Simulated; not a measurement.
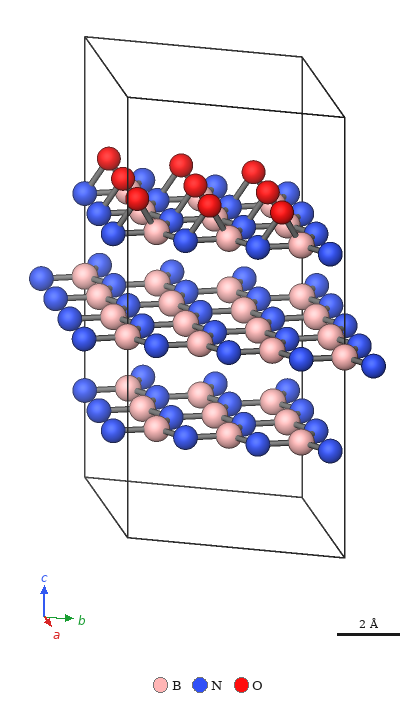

**Figure 1.** The input geometry (ball-and-stick view of the 3 × 3 repeat of the cell, with the vacuum cut short, seen slightly off an axis; bonded neighbours outside the cell are drawn too). An atom can appear more than once, as a periodic image. Near neighbours in the periodic cell (some may lie outside the picture): B has 3 N at 1.45 Å; N has 3 B at 1.45 Å; B has 3 N at 1.45 Å and 1 O at 1.51 Å; N has 3 B at 1.45 Å and 1 O at 1.51 Å; O has 1 B at 1.51 Å and 1 N at 1.51 Å.

**Geometry relaxation of B3N3O (part 1 of 3)**

System: B3N3O (slab, 7 atoms in the cell).
Method: DFT PBE+D3(BJ), scalar-relativistic, plane waves, PAW, spin-polarised.

The structure derives from a Materials Project entry. The input holds or restrains some coordinates. Forces given for the steps count only the free coordinates. It belongs to a series of runs on one base structure; here: O over the place (1/3, 2/3) of the surface cell, its height relaxed.

### Input file
```yaml
crystal:
  lattice:
    - [2.5051851807, 0.0, 0.0]
    - [1.2500915888, 2.1709960408, 0.0]
    - [0.0, 0.0, 25.6789643789]
  atoms:
    - { symbol: B, position: [0.4998931263, 0.4998931263, 0.3310102337] }
    - { symbol: "N", position: [0.8334068837, 0.8334068837, 0.3310102337] }
    - { symbol: B, position: [0.9998931263, 0.9998931263, 0.4610576196] }
    - { symbol: "N", position: [0.3334068837, 0.3334068837, 0.4610576196] }
    - { symbol: B, position: [0.4998931263, 0.4998931263, 0.5911050055] }
    - { symbol: "N", position: [0.8334068837, 0.8334068837, 0.5911050055] }
    - { symbol: O, position: [0.8332264596, 1.166559793, 0.6401724048], spin: 2.0 }
basis:
  ecutwfc: 420
kpoints:
  mp_grid: { grid: [12, 12, 1] }
hamiltonian:
  xc: pbe
  dispersion: d3bj
scf:
  occupations: { method: gaussian, width: 0.05 }
output:
  forces: true
  eigenvalues: true
  populations: true
  write_density: true
  write_potential: true
  elf: true
  volumetric_format: npy
magnetization:
  spin_polarized: true
relax:
  adjacent_minimum: "off"
  f_tol: 0.02
  max_steps: 25
  constraints: [{ sites: [0, 1, 2, 3, 4, 5] }, { site: 6, fix: xy }]
efield:
  axis: 3
  dipole_correction: true
  ramp_width: 0.04
```

Machine: 1 thread of Intel Xeon (Granite Rapids), 32 GiB of memory available, shared host.

Command:
```bash
dft run input.yaml --threads 1 --pin off --max-ram 2560MiB --backend cpu --events-out ev --progress --plain --runs-dir out
```

### Log
```
Engine: dft, x86_64-unknown-linux-gnu
Pseudopotentials: kind: paw
Pseudopotential: B, paw, valence charge 3, recommended cutoff 420 eV (normal), B.paw
Pseudopotential: N, paw, valence charge 5, recommended cutoff 420 eV (normal), N.paw
Pseudopotential: O, paw, valence charge 6, recommended cutoff 420 eV (normal), O.paw
Functional definition: PBE
  parameter kappa = 0.804
  parameter beta = 0.06672455060314922
  exchange = pbe_x(kappa = kappa, mu = beta*pi^2/3)
  correlation = pbe_c(beta = beta)
Crystal: 7 atoms, lattice volume = 139.661 Å³
Basis set: ecut = 420 eV, 2719 PW (Γ), exchange–correlation on 36×36×360 points (8 copies of the dense FFT grid, shifted against one another)
Bands: 23, of which v1, the nominal top of the filled ones, is band 15 counted from 1 (14 counted from 0)
Symmetry: 1 space group operations
k-points: 74 of 144 (time reversal used)
Non-local potential: B, projectors of the file, l = 0: 2, l = 1: 2, l = 2: 1
Non-local potential: N, projectors of the file, l = 0: 2, l = 1: 2, l = 2: 1
Non-local potential: O, projectors of the file, l = 0: 2, l = 1: 2, l = 2: 1
PAW form: soft (Blöchl's): semilocal exchange-correlation on the pseudo side does not see the compensation charge
PAW one-centre angular grid: B, 110 points (default); XC on 64 Gauss nodes
PAW one-centre angular grid: N, 110 points (default); XC on 64 Gauss nodes
PAW one-centre angular grid: O, 110 points (default); XC on 64 Gauss nodes
Starting moments: Σ|m| = 2 μB on 1 of 7 sites
Initial wavefunctions: pseudopotential atomic-orbital guess
Functional: x = pbe(κ = 0.804, μ = 0.2195149727645171), c = pbe(β = 0.06672455060314922)
SCF iter   1: F=—  HF=-2193.984978 eV  |F-HF|=—  |Δ(HF+E_count)|=         —  Δρ=7.75e-2 (↑6.35e-2 ↓7.75e-2)  dr2=1.40e1  dr2_m=2.72e0  M=0.000 μB ∫|m|=0.459 μB  β_m=0.30  ethr=3.10e-3  p=-0.000 e·Å  D=-2.45e-6 V/Å  ΔV_dip=0.00 eV  dr2_dipole=1.16e-1  V_vac-E_F(+/−)=7.73/7.73 eV  ⟨swp⟩=9.1  Hψ=22099  notcnv=0  defer=24
efield: sawtooth ramp at fractional position 0.9656 (placed from the atoms, in the widest stretch of the axis that holds none; the zero of the levels goes with the place), width 0.0400; the density the first Hamiltonian is built on has a dipole p = -0.000 e·Å; the dipole correction subtracts the counter field D = -2.45e-6 V/Å, which shifts the + side's vacuum level by +0.00 eV against the − side's; the planar-averaged density in the ramp window peaks in size at 2.0e-6 e/Å³
preconditioner: auto → none  [insulator: Δε(μ)=1.089 eV  Ē_g=17.495 eV  σ=0.050 eV  W_gap=1.00  n_scr=16 (ndim 8)  ℏωp=17.2 eV  f_vac=0.557  D(μ)=0.00/eV (n_scr^D=0)  ε∞_Penn≈2.0]
SCF iter   2: F=—  HF=-2190.599792 eV  |F-HF|=—  |Δ(HF+E_count)|=    3.39e0  Δρ=4.32e-2 (↑4.32e-2 ↓4.22e-2)  dr2=2.57e0  dr2_m=1.47e0  M=0.001 μB ∫|m|=0.378 μB  β_m=0.30  ethr=3.10e-3  p=-0.127 e·Å  D=-1.64e-1 V/Å  ΔV_dip=4.22 eV  dr2_dipole=1.02e-2  V_vac-E_F(+/−)=7.92/3.70 eV  ⟨swp⟩=3.7  Hψ=8989  notcnv=0  defer=440  κ⁻¹=1.0e0(r=1)
SCF iter   3: F=—  HF=-2190.299975 eV  |F-HF|=—  |Δ(HF+E_count)|=   3.00e-1  Δρ=3.47e-2 (↑2.45e-2 ↓3.47e-2)  dr2=1.08e0  dr2_m=8.17e-1  M=0.000 μB ∫|m|=0.287 μB  β_m=0.30  ethr=3.10e-3  p=-0.079 e·Å  D=-1.03e-1 V/Å  ΔV_dip=2.64 eV  dr2_dipole=5.90e-2  V_vac-E_F(+/−)=6.36/3.73 eV  ⟨swp⟩=3.6  Hψ=7802  notcnv=0  defer=466  κ⁻¹=3.1e-1(r=2)
SCF iter   4: F=—  HF=-2190.280238 eV  |F-HF|=—  |Δ(HF+E_count)|=   1.97e-2  Δρ=2.20e-2 (↑2.20e-2 ↓2.05e-2)  dr2=2.44e-1  dr2_m=4.50e-1  M=0.000 μB ∫|m|=0.232 μB  β_m=0.30  ethr=3.10e-3  p=-0.142 e·Å  D=-1.84e-1 V/Å  ΔV_dip=4.73 eV  dr2_dipole=1.76e-3  V_vac-E_F(+/−)=7.18/2.45 eV  ⟨swp⟩=2.7  Hψ=5629  notcnv=0  defer=436  κ⁻¹=2.0e-2(r=3)
SCF iter   5: F=—  HF=-2190.322080 eV  |F-HF|=—  |Δ(HF+E_count)|=   4.18e-2  Δρ=1.45e-2 (↑1.45e-2 ↓1.38e-2)  dr2=1.01e-2  dr2_m=2.51e-1  M=0.000 μB ∫|m|=0.183 μB  β_m=0.30  ethr=8.15e-4  p=-0.142 e·Å  D=-1.84e-1 V/Å  ΔV_dip=4.72 eV  dr2_dipole=1.43e-6  V_vac-E_F(+/−)=6.84/2.11 eV  ⟨swp⟩=3.9  Hψ=7702  notcnv=0  defer=413  κ⁻¹=2.7e-4(r=4)
SCF iter   6: F=—  HF=-2190.370769 eV  |F-HF|=—  |Δ(HF+E_count)|=   4.87e-2  Δρ=1.06e-2 (↑1.04e-2 ↓1.06e-2)  dr2=1.12e-3  dr2_m=1.42e-1  M=0.000 μB ∫|m|=0.146 μB  β_m=0.30  ethr=3.37e-5  p=-0.143 e·Å  D=-1.85e-1 V/Å  ΔV_dip=4.75 eV  dr2_dipole=1.71e-6  V_vac-E_F(+/−)=6.95/2.19 eV  ⟨swp⟩=2.1  Hψ=5592  notcnv=0  defer=413  κ⁻¹=1.0e-4(r=5)
SCF iter   7: F=—  HF=-2190.397895 eV  |F-HF|=—  |Δ(HF+E_count)|=   2.71e-2  Δρ=8.00e-3 (↑7.91e-3 ↓8.00e-3)  dr2=5.96e-5  dr2_m=8.10e-2  M=0.000 μB ∫|m|=0.117 μB  β_m=0.30  ethr=3.74e-6  p=-0.143 e·Å  D=-1.86e-1 V/Å  ΔV_dip=4.76 eV  dr2_dipole=7.68e-7  V_vac-E_F(+/−)=6.99/2.22 eV  ⟨swp⟩=2.9  Hψ=6168  notcnv=0  defer=413
Mixer restart at iter 7: flushing history
spin-set hold released at iteration 7 (site moments contracting): the magnetisation degrees of freedom join the quasi-Newton model from the next iteration; the mixer history was flushed
SCF iter   8: F=—  HF=-2190.413219 eV  |F-HF|=—  |Δ(HF+E_count)|=   1.53e-2  Δρ=6.08e-3 (↑6.03e-3 ↓6.08e-3)  dr2=2.59e-5  dr2_m=4.69e-2  M=0.000 μB ∫|m|=0.093 μB  β_m=0.30  ethr=3.33e-8  p=-0.143 e·Å  D=-1.85e-1 V/Å  ΔV_dip=4.75 eV  dr2_dipole=1.30e-9  V_vac-E_F(+/−)=7.01/2.26 eV  ⟨swp⟩=28.8  Hψ=52007  notcnv=0  κ⁻¹=1.0e0(r=1)
density mixer auto → broyden: gapped, with few screened modes (density of states about μ 0.06 of a free-electron gas's, 16 screened modes)
SCF iter   9: F=—  HF=-2190.434521 eV  |F-HF|=—  |Δ(HF+E_count)|=   2.13e-2  Δρ=8.25e-4 (↑8.25e-4 ↓7.23e-4)  dr2=6.91e-5  dr2_m=7.58e-4  M=0.000 μB ∫|m|=0.018 μB  β_m=0.30  ethr=8.64e-8  p=-0.143 e·Å  D=-1.85e-1 V/Å  ΔV_dip=4.76 eV  dr2_dipole=3.86e-6  V_vac-E_F(+/−)=7.08/2.33 eV  ⟨swp⟩=5.0  Hψ=10909  notcnv=0  defer=119  κ⁻¹=4.9e-4(r=2)
SCF iter  10: F=—  HF=-2190.435003 eV  |F-HF|=—  |Δ(HF+E_count)|=   4.82e-4  Δρ=5.91e-4 (↑4.58e-4 ↓5.91e-4)  dr2=1.91e-4  dr2_m=3.40e-4  M=0.000 μB ∫|m|=0.012 μB  β_m=0.30  ethr=8.64e-8  p=-0.142 e·Å  D=-1.84e-1 V/Å  ΔV_dip=4.72 eV  dr2_dipole=1.97e-5  V_vac-E_F(+/−)=7.07/2.35 eV  ⟨swp⟩=3.0  Hψ=6826  notcnv=0  defer=192  κ⁻¹=3.2e-4(r=3)
SCF iter  11: F=—  HF=-2190.435340 eV  |F-HF|=—  |Δ(HF+E_count)|=   3.38e-4  Δρ=1.10e-4 (↑1.10e-4 ↓9.91e-5)  dr2=2.32e-5  dr2_m=8.37e-6  M=0.000 μB ∫|m|=0.002 μB  β_m=0.30  ethr=8.64e-8  p=-0.143 e·Å  D=-1.85e-1 V/Å  ΔV_dip=4.75 eV  dr2_dipole=6.20e-7  V_vac-E_F(+/−)=7.09/2.34 eV  ⟨swp⟩=3.0  Hψ=6579  notcnv=0  defer=192  κ⁻¹=1.2e-5(r=4)
SCF iter  12: F=—  HF=-2190.435341 eV  |F-HF|=—  |Δ(HF+E_count)|=   5.54e-7  Δρ=5.52e-5 (↑5.52e-5 ↓4.60e-5)  dr2=3.09e-6  dr2_m=3.08e-6  M=0.000 μB ∫|m|=0.001 μB  β_m=0.30  ethr=3.33e-8  p=-0.143 e·Å  D=-1.85e-1 V/Å  ΔV_dip=4.75 eV  dr2_dipole=3.33e-7  V_vac-E_F(+/−)=7.09/2.33 eV  ⟨swp⟩=19.6  Hψ=34090  notcnv=0  κ⁻¹=7.9e-6(r=5)
SCF iter  13: F=—  HF=-2190.435343 eV  |F-HF|=—  |Δ(HF+E_count)|=   1.82e-6  Δρ=3.03e-5 (↑2.84e-5 ↓3.03e-5)  dr2=5.32e-8  dr2_m=1.09e-6  M=0.000 μB ∫|m|=0.001 μB  β_m=0.30  ethr=1.03e-8  p=-0.143 e·Å  D=-1.85e-1 V/Å  ΔV_dip=4.75 eV  dr2_dipole=2.62e-9  V_vac-E_F(+/−)=7.08/2.34 eV  ⟨swp⟩=13.9  Hψ=28783  notcnv=0  κ⁻¹=3.8e-6(r=6)
SCF iter  14: F=—  HF=-2190.435344 eV  |F-HF|=—  |Δ(HF+E_count)|=   1.38e-6  Δρ=8.65e-6 (↑7.53e-6 ↓8.65e-6)  dr2=2.14e-8  dr2_m=7.94e-8  M=0.000 μB ∫|m|=0.000 μB  β_m=0.30  ethr=1.77e-10  p=-0.143 e·Å  D=-1.85e-1 V/Å  ΔV_dip=4.75 eV  dr2_dipole=6.56e-10  V_vac-E_F(+/−)=7.08/2.34 eV  ⟨swp⟩=13.0  Hψ=28010  notcnv=0  κ⁻¹=4.2e-7(r=7)
SCF iter  15: F=—  HF=-2190.435344 eV  |F-HF|=—  |Δ(HF+E_count)|=   8.31e-8  Δρ=4.18e-6 (↑4.18e-6 ↓4.18e-6)  dr2=4.14e-9  dr2_m=2.09e-8  M=0.000 μB ∫|m|=0.000 μB  β_m=0.30  ethr=7.14e-11  p=-0.143 e·Å  D=-1.85e-1 V/Å  ΔV_dip=4.75 eV  dr2_dipole=8.78e-11  V_vac-E_F(+/−)=7.08/2.34 eV  ⟨swp⟩=11.5  Hψ=23997  notcnv=0  κ⁻¹=6.9e-8(r=8)
SCF iter  16: F=-2190.435344 eV  HF=-2190.435344 eV  |F-HF|=6.71e-10  |Δ(HF+E_count)|=   2.07e-8  Δρ=1.37e-6 (↑1.37e-6 ↓1.19e-6)  dr2=9.20e-10  dr2_m=1.93e-9  M=0.000 μB ∫|m|=0.000 μB  ethr=1.38e-11  p=-0.143 e·Å  D=-1.85e-1 V/Å  ΔV_dip=4.75 eV  dr2_dipole=7.87e-11  V_vac-E_F(+/−)=7.08/2.33 eV  ⟨swp⟩=10.2  Hψ=22857  notcnv=0
WARN: the starting moments were not kept: the SCF closed with an absolute magnetisation of 2.5e-5 μB, where they sum to 2 μB in size (1 site). That is at most 0.1 of that sum. Measured as dr2_m measures the in/out step, that magnetisation stands 2.5e-10 eV from none, at or under the dr2_threshold of 1.0e-5 eV: it is no larger than a step whose dr2_m would equal this threshold. The system may hold no moment; this SCF shows only that its start led to no more than that. To try another start: raise the starting moments (crystal.atoms[].spin, magnetization.per_species, magnetization.initial_magnetization, or on a non-collinear deck that types none of these the spinor_matrix: blocks that start its atoms; where the total moment is fixed, keep their sum and leave initial_magnetization as it is; typed ones take the place of any that the run laid by itself, positive ones on a crystal's lanthanoids without a Hubbard term where scf.initial_density.shell_occupations: [] is typed) or, if the notice of its spin-set hold's release reads "site moments contracting" or "site moments show no strong build", lengthen the hold (scf.mixing.spin_hold: { on: { confirm: 4 } }). Each may lead to a state that holds a moment. A second SCF, from the converged charge density, with the starting moments and any scf.initial_density.shell_occupations laid on it anew, would have followed, and was not run: the deck does not ask for one (magnetization.retry_lost_moments is false, the default). To let it run, set magnetization.retry_lost_moments: true and run the deck again, where that key's refused combinations let it; where memory then withholds it, that run's warning says so.
SCF 1 converged in 16 iterations: F = -2190.435344 eV  dr2 = 9.20e-10
  greatest PAW one-centre occupation: 0.891 electrons in one spin orbital (limit 2), on the O atom at site 6 (counted from 0), in its partial waves of l = 0
relax step   1: F+E_penalty+E_count = -2190.43534414 eV  Δ(F+E_penalty+E_count) = +0.000e0 eV  max|allowed force component| = 4.110e-1 eV/Å  Δτ_max = 0.0000 Å  (16 SCF iters, dr2 threshold 1.00e-5 eV, accepted)
Initial density: handed on by an earlier stage of this run
Starting moments: Σ|m| = 2 μB on 1 of 7 sites; this step starts from the density that it was given
Initial wavefunctions: those handed on with the density
iter 1 solved again at ethr=1.26e-6 eV; its pass at ethr=3.10e-3 eV (dr2=3.78e-4 eV) is discarded
```

Run time: the PBE+D3(BJ) relaxation behind this (7 atoms in its input) took 2.9 min of wall time on one thread of Intel Xeon 6975P-C (Granite Rapids). The machine was shared with other jobs. The program was a development build.
